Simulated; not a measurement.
# Monolayer T-GeI2, strain -4 %: surface electronic structure, part 2 of 3

Wanted: the bands by layer, the work function or ionisation potential, and valence spectra of monolayer T-GeI2, strain -4 %. Spin–orbit coupling is left out of the bands unless a step names it.

DFT, PBEsol, plane-wave PAW, scalar-relativistic; PAW set soft_1.

So far, gap on the k-mesh (eV): step 2 (relaxing the atoms) 2.36.

## 3. Layer-resolved bands, DOS and potential

The main run: bands along the zone's path, the projected DOS and the planar potential.

Contents of input.yaml:

```yaml
crystal:
  lattice:
    - [3.9648000002, 0.0, 0.0]
    - [-1.9824000001, 3.4336175211, 0.0]
    - [0.0, 0.0, 18.395]
  atoms:
    - { symbol: I, position: [0.3333333333, 0.6666666667, 0.5993433326] }
    - { symbol: Ge, position: [0.0, 0.0, 0.5] }
    - { symbol: I, position: [0.6666666667, 0.3333333333, 0.4006566674] }
kpoints:
  mp_grid: { grid: [12, 12, 1] }
scf:
  occupations: { method: fermi_dirac, width: 0.02 }
  n_extra_bands: 8
hamiltonian:
  xc: pbesol
  pseudopotentials: { kind: paw, paw: { folder: soft_1 }, xc_functional: pbe }
output:
  forces: true
  write_potential: true
  volumetric_format: []
  dos:
    projected: true
    de: 0.05
    e_range: [-30, 12]
    method: { smearing: { sigma: 0.12, scheme: gaussian } }
  eigenstates:
    kpoints:
      - [0.33333333, 0.33333333, 0.0]
      - [0.31666667, 0.31666667, 0.0]
      - [0.3, 0.3, 0.0]
      - [0.28333333, 0.28333333, 0.0]
      - [0.26666667, 0.26666667, 0.0]
      - [0.25, 0.25, 0.0]
      # [... 40 more points ...]
      - [0.36666667, 0.26666667, 0.0]
      - [0.35, 0.3, 0.0]
    e_range: [-8.0, 6.0]
    unfold:
      supercell_matrix: [[1, 0, 0], [0, 1, 0], [0, 0, 1]]
      layers:
        axis: 3
        edges: [0.183206, 0.425493, 0.467382, 0.532618, 0.574507, 0.816794]
```

Launch:

```bash
$ dft run input.yaml --threads 4 --pin off --max-ram 11264MiB --backend cpu --events-out ev --progress --plain --runs-dir out
```

Numbers of over 12 decimals in the logs are rounded to 6 here.

The program printed:

```text
[...]
Crystal: 3 atoms, lattice volume = 250.422 Å³
Basis set: ecut = 420 eV, 4945 PW (Γ), exchange–correlation on 54×54×250 points (8 copies of the dense FFT grid, shifted against one another)
Bands: 32, of which v1, the nominal top of the filled ones, is band 24 counted from 1 (23 counted from 0)
Symmetry: 12 space group operations
[...]
k-points: 19 of 144
[...]
SCF iter   7: F=-19119.131748 eV  HF=-19119.131748 eV  |F-HF|=9.04e-8  |Δ(HF+E_count)|=   1.25e-7  Δρ=6.50e-6  dr2=9.72e-8  ethr=2.08e-10  ⟨swp⟩=17.7  Hψ=6019  notcnv=0
SCF 1 converged in 7 iterations: F = -19119.131748 eV  dr2 = 9.72e-8
[...]
NSCF: frozen V_eff on 48 k-points
WARN: The output density's exchange-correlation potential varies sharply where the density is thin. Do not read a vacuum level from v_tot or v_xc, or from such a field of the output density. On a cell that repeats whose density bears no net charge and no dipole along the vacuum's axis use v_es (v_loc + v_h of the components); under efield.dipole_correction with no amplitude use v_es + v_field, which holds any externa [...]
SCF converged after 7 iterations
Free energy (F): -19119.131748 eV
[...]
Internal energy: -19119.131748 eV  (E = F + TS)
E sigma→0 (E₀):  -19119.131748 eV
Fermi energy:    0.743921 eV
[...]
--- Forces (eV/Å), atoms counted from 1 ---
  atom   1  I      0.00000000     0.00000000     0.05514175
  atom   2  Ge     0.00000000     0.00000000     0.00000000
  atom   3  I      0.00000000    -0.00000000    -0.05514175
  max |Σ_I F_I| component: 1.85e-17 eV/Å
--- Band table (eV; the first three rows and the last of 19) ---
  k-point 0: bands = [... 20 lower, -1.5771, -1.3317, -1.3317, -0.9539, 1.8705, 2.2516, 2.2516, 4.2581, ... 4 higher]
  k-point 1: bands = [... 20 lower, -1.7737, -1.7137, -1.3028, -0.5586, 2.0446, 2.3437, 2.3498, 4.4062, ... 4 higher]
  k-point 2: bands = [... 20 lower, -2.4288, -2.1307, -1.3689, -0.4925, 1.9851, 2.5648, 2.9411, 4.6600, ... 4 higher]
  k-point 18: bands = [... 20 lower, -4.4443, -2.6305, -2.6305, -1.3431, 2.5428, 2.5428, 3.3368, 6.8551, ... 4 higher]
```

Elapsed: 6.3 s, on 4 threads of Arm Neoverse V1, shared host; peak memory 0.62 GiB; 24 s of CPU time.

The column dr2 measures how far the density is from self-consistency, as an energy; F and HF (Harris–Foulkes) agree once it is small.

Numbers from this step:

* free energy: -19119.1317 eV
* Fermi energy: 0.7439 eV
* gap on the k-mesh: 2.289 eV
* zero of energy: valence-band maximum
* share of occupied states in no projected shell: 0.0041 of the occupied states in the window
* ionisation potential, upper face: 5.252 eV
* upper vacuum level less the lowest empty level (Kohn–Sham affinity): 2.963 eV
* ionisation potential, lower face: 5.252 eV

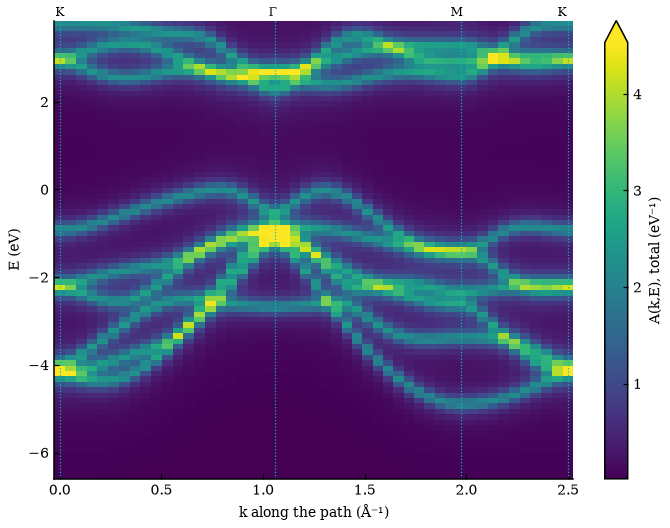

A(k,E), total over k along the path and E. Zero: valence-band maximum.

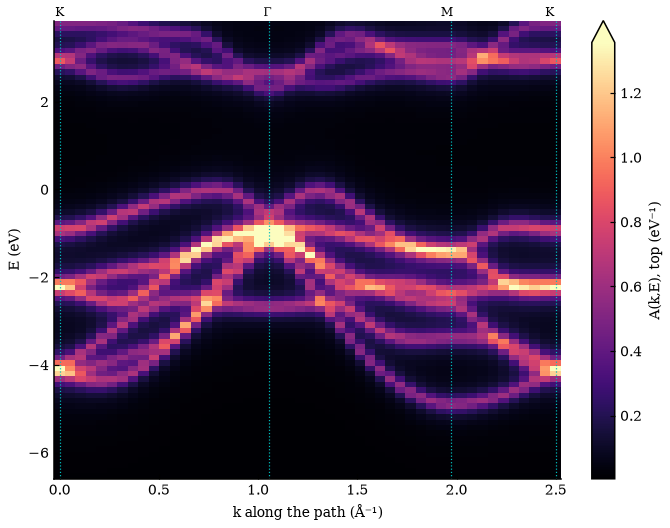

A(k,E), top over k along the path and E. Zero: valence-band maximum.

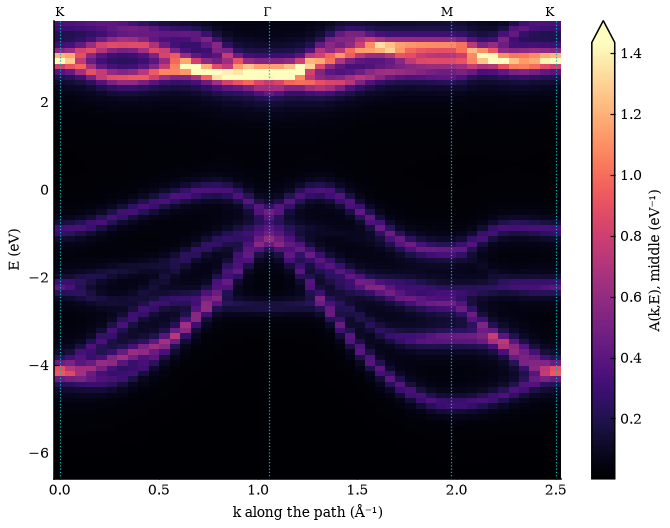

A(k,E), middle over k along the path and E. Zero: valence-band maximum.

Peaks of A(k,E) at the labelled points: for each region the eleven nearest the zero at most, each over 6 % of that point's highest, and the highest may be left out; weight and spread sum the levels within three half widths or 0.3 eV, so near peaks share levels. Peaks of the spectral function, the first 40 of 52 rows:

| point | weight on | E (eV) | A (1/eV) | weight near the peak | rms spread of levels (eV) |
| --- | --- | --- | --- | --- | --- |
| K | total | -4.12 | 5.597 | 3 | 0.06 |
| K | total | -2.22 | 4.311 | 2 | 0 |
| K | total | -0.92 | 2.196 | 1 | 0 |
| K | total | 2.96 | 4.327 | 2 | 0 |
| K | total | 3.76 | 2.268 | 1 | 0 |
| K | top | -4.12 | 1.479 | 0.802 | 0.062 |
| K | top | -2.22 | 1.411 | 0.655 | 0 |
| K | top | -0.92 | 0.806 | 0.369 | 0 |
| K | top | 2.96 | 0.918 | 0.423 | 0 |
| K | top | 3.76 | 0.533 | 0.236 | 0 |
| K | middle | -4.16 | 1.039 | 0.512 | 0.039 |
| K | middle | -2.22 | 0.411 | 0.188 | 0 |
| K | middle | -0.92 | 0.338 | 0.155 | 0 |
| K | middle | 2.96 | 1.638 | 0.767 | 0 |
| K | middle | 3.74 | 0.358 | 0.142 | 0 |
| Γ | total | -2.68 | 2.209 | 1 | 0 |
| Γ | total | -1.14 | 5.633 | 4 | 0.123 |
| Γ | total | -0.94 | 5.765 | 5 | 0.228 |
| Γ | total | -0.56 | 2.997 | 3 | 0.178 |
| Γ | total | 2.3 | 2.758 | 3 | 0.18 |
| Γ | total | 2.66 | 4.577 | 3 | 0.18 |
| Γ | top | -2.68 | 0.647 | 0.292 | 0 |
| Γ | top | -1.14 | 1.778 | 1.323 | 0.122 |
| Γ | top | -0.94 | 1.943 | 1.542 | 0.206 |
| Γ | top | 2.3 | 0.457 | 0.435 | 0.186 |
| Γ | top | 2.66 | 0.62 | 0.435 | 0.186 |
| Γ | middle | -2.68 | 0.193 | 0.086 | 0 |
| Γ | middle | -1.16 | 0.612 | 0.348 | 0.111 |
| Γ | middle | -0.54 | 0.485 | 0.299 | 0.179 |
| Γ | middle | 2.66 | 2.088 | 1.123 | 0.133 |
| M | total | -4.9 | 2.166 | 1 | 0 |
| M | total | -3.38 | 2.285 | 1 | 0 |
| M | total | -2.6 | 2.744 | 2 | 0.144 |
| M | total | -2.34 | 2.752 | 2 | 0.144 |
| M | total | -1.42 | 4.334 | 2 | 0.011 |
| M | total | 2.6 | 2.638 | 2 | 0.162 |
| M | total | 2.92 | 2.85 | 3 | 0.278 |
| M | total | 3.26 | 2.61 | 2 | 0.178 |
| M | top | -4.9 | 0.589 | 0.272 | 0 |
| M | top | -3.38 | 0.605 | 0.263 | 0 |

The DOS has structure finer than the step of the table below, so its rows give means over 2 eV, whole bins alone (the curve runs from -26.3 to 6.29 eV). Peaks (eV: height): total -24.4: 43.2, -12.3: 6.49, 2.7: 6.06; I 5p -3.3: 2.77, -2.2: 4.46, -1.3: 2.97, 3.2: 1.80; I 5s -12.3: 6.07; Ge 4p -3.6: 1.02, 2.7: 3.88; Ge 4s -8.0: 2.38, -0.9: 0.415.

Table of DOS by E, zero at the valence-band maximum; means over each step; values in states/eV/cell:

| E (eV) | total | I 5p | I 5s | Ge 4p | Ge 4s | Ge 3d |
| --- | --- | --- | --- | --- | --- | --- |
| -24 | 5.00 | 0.00191 | 6.8e-4 | 1.3e-4 | 5.0e-6 | 5.00 |
| -22 | 0 | 0 | 0 | 0 | 0 | 0 |
| -20 | 0 | 0 | 0 | 0 | 0 | 0 |
| -18 | 0 | 0 | 0 | 0 | 0 | 0 |
| -16 | 0 | 0 | 0 | 0 | 0 | 0 |
| -14 | 0.324 | 0.00814 | 0.252 | 0.0174 | 0.0462 | 0 |
| -12 | 1.68 | 0.0112 | 1.50 | 0.127 | 0.0338 | 7.0e-4 |
| -10 | 0 | 0 | 0 | 0 | 0 | 0 |
| -8 | 1.000 | 0.223 | 0.101 | 7.7e-4 | 0.672 | 5.8e-5 |
| -6 | 0.00588 | 0.00364 | 8.6e-5 | 0.00211 | 0 | 0 |
| -4 | 1.93 | 1.30 | 0.0378 | 0.561 | 0.0107 | 2.6e-4 |
| -2 | 3.18 | 2.79 | 0.0169 | 0.277 | 0.0690 | 0.00156 |
| 0 | 0.887 | 0.700 | 0.00150 | 0.0141 | 0.159 | 1.5e-4 |
| 2 | 1.41 | 0.375 | 0.0409 | 0.881 | 0.00135 | 0 |
| 4 | 1.99 | 0.508 | 0.0380 | 0.928 | 4.3e-4 | 0 |

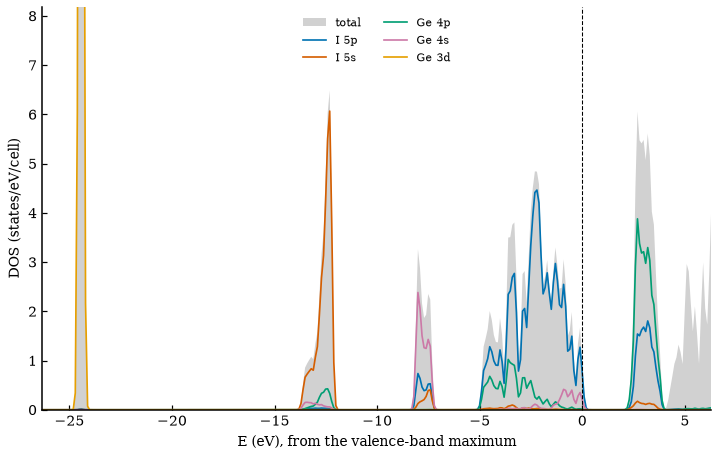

DOS, plotted against E. The peaks of deep states run off the scale.

Simulated valence spectra by photon energy, shown to 13 eV, since a deeper line would dwarf them at some energies; the 100 % can be that line's tail at the edge; this run's widths, added to any smearing of the DOS itself: Gaussian 0.3 eV, Lorentzian 0.05 eV plus 0.03 an eV of depth. Intensity against binding energy, zero at the valence-band maximum; values in % of the maximum within 13 eV:

| binding energy (eV) | 21.2 eV | 40.8 eV | 250 eV | 1486.7 eV | 9251.7 eV |
| --- | --- | --- | --- | --- | --- |
| 0 | 17.8 | 19.4 | 19.3 | 21.8 | 13.7 |
| 2 | 82.9 | 82.8 | 66.5 | 82.4 | 48.0 |
| 4 | 31.5 | 30.7 | 30.1 | 33.2 | 18.1 |
| 6 | 0.966 | 1.27 | 3.64 | 2.02 | 1.28 |
| 8 | 9.56 | 21.0 | 44.9 | 41.8 | 32.0 |
| 10 | 0.211 | 0.743 | 5.05 | 2.21 | 1.79 |
| 12 | - | 9.51 | 46.2 | 41.5 | 44.2 |

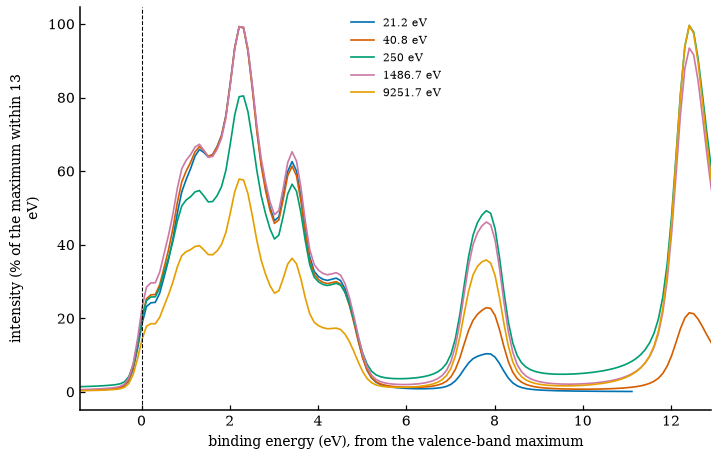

Intensity, plotted against binding energy.

Maxima picked by a test of local sharpness, so broad peaks and shoulders can be missing; peaks within 0.45 eV of a curve's cut are left out. Valence peaks, by row:

| photon energy (eV) | binding energy (eV) | height (% of the maximum within 13 eV) | main shell | its share (%) |
| --- | --- | --- | --- | --- |
| 21.2 | 7.837 | 10.44 | I 5p | 99.37 |
| 21.2 | 4.387 | 30.93 | I 5p | 84.4 |
| 21.2 | 3.437 | 62.61 | I 5p | 88.11 |
| 21.2 | 2.237 | 100 | I 5p | 97.2 |
| 21.2 | 1.337 | 66 | I 5p | 98.17 |
| 40.8 | 24.44 | 135 | Ge 3d | 99.92 |
| 40.8 | 12.44 | 21.64 | I 5s | 86.7 |
| 40.8 | 7.837 | 23 | Ge 4s | 49.74 |
| 40.8 | 4.387 | 29.97 | I 5p | 86.9 |
| 40.8 | 3.387 | 61.36 | I 5p | 89.95 |
| 40.8 | 2.237 | 100 | I 5p | 96.98 |
| 40.8 | 1.337 | 66.69 | I 5p | 96.93 |
| 250 | 24.44 | 3841 | Ge 3d | 100 |
| 250 | 12.44 | 100 | I 5s | 89.33 |
| 250 | 7.837 | 49.39 | Ge 4s | 68.97 |
| 250 | 4.437 | 29.54 | I 5p | 64.47 |
| 250 | 3.437 | 56.56 | I 5p | 71.31 |
| 250 | 2.287 | 81.01 | I 5p | 87.32 |
| 250 | 1.287 | 54.89 | I 5p | 86.06 |
| 1487 | 24.44 | 437.9 | Ge 3d | 99.96 |
| 1487 | 12.44 | 93.84 | I 5s | 94.43 |
| 1487 | 7.837 | 46.3 | Ge 4s | 66.54 |
| 1487 | 4.437 | 32.41 | I 5p | 77.44 |
| 1487 | 3.437 | 65.33 | I 5p | 81.36 |
| 1487 | 2.237 | 100 | I 5p | 93.64 |
| 1487 | 1.287 | 67.43 | I 5p | 92.32 |
| 9252 | 24.44 | 13.8 | Ge 3d | 98.91 |
| 9252 | 12.44 | 100 | I 5s | 97.93 |
| 9252 | 7.837 | 35.89 | Ge 4s | 67.62 |
| 9252 | 3.437 | 36.34 | I 5p | 86.18 |
| 9252 | 2.237 | 58.27 | I 5p | 94.69 |
| 9252 | 1.287 | 39.87 | I 5p | 91.98 |

From the valence-band maximum. The planar mean, electrostatic potential by z:

| z (Å) | planar mean, electrostatic potential (eV) |
| --- | --- |
| 0 | 5.25 |
| 1 | 5.25 |
| 2 | 5.25 |
| 3 | 5.25 |
| 4 | 5.25 |
| 5 | 5.20 |
| 6 | 4.26 |
| 7 | -5.16 |
| 8 | -4.51 |
| 9 | -3.21 |
| 10 | -1.51 |
| 11 | -5.69 |
| 12 | 1.84 |
| 13 | 5.09 |
| 14 | 5.24 |
| 15 | 5.25 |
| 16 | 5.25 |
| 17 | 5.25 |
| 18 | 5.25 |

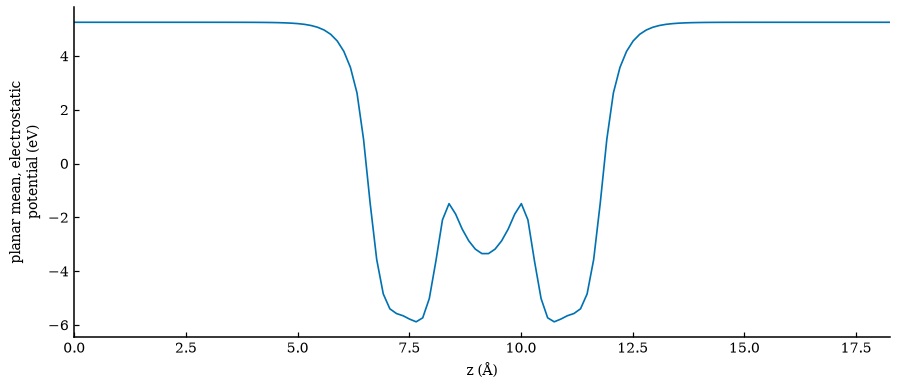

Planar mean, electrostatic potential, plotted against z.

(Continued in part 3 of 3.)

[Logs are printed without paths, hosts, clocks, repeated set-up lines and the standing remarks that a program may print on its own settings, such as how far it seeks lower states.]

[Hosts, paths, dates, database ids (printed as entryN), source tags and the programs' standing remarks are cut or masked in the printed files.]

[Maps of the electrostatic potential energy from the program leave out the sawtooth potential of an applied field or a dipole correction, so their vacuum need not be flat; work functions include it.]
